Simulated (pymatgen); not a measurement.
# Two forms of LiBiB₂O₅ told apart by their powder lines

LiBiB₂O₅ is shown here in two structures: monoclinic C2 with a = 6.058 Å, b = 8.662 Å, c = 3.842 Å and β = 96.7°, and monoclinic P2₁ with a = 5.356 Å, b = 4.393 Å, c = 7.580 Å and β = 95.5°; both cells were computed by DFT. Both patterns are computed, not measured: kinematic X-ray intensities for Mo Kα radiation (0.7107 Å) from 1° to 18°, with the atoms at rest and neutral spherical atoms. Lines under 1 % of the strongest are left out.

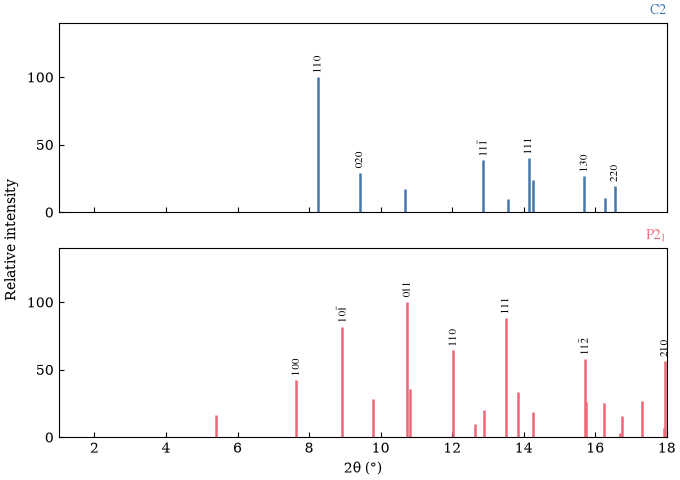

A line at 8.25° (100 %) points to C2: P2₁ has none within 0.6° of it. A line at 12.03° (64 %) points to P2₁: C2 has none within 0.6° of it. The C2 form takes 11.1 Å³ an atom, the P2₁ form 9.9 Å³. The simulation doesn't tell which of the two is stable.

Run times and hardware (pymatgen, X-ray powder pattern, LiBiB2O5): 2 runs, 1.2 s each, on 1 thread of Arm Neoverse V2, shared host.
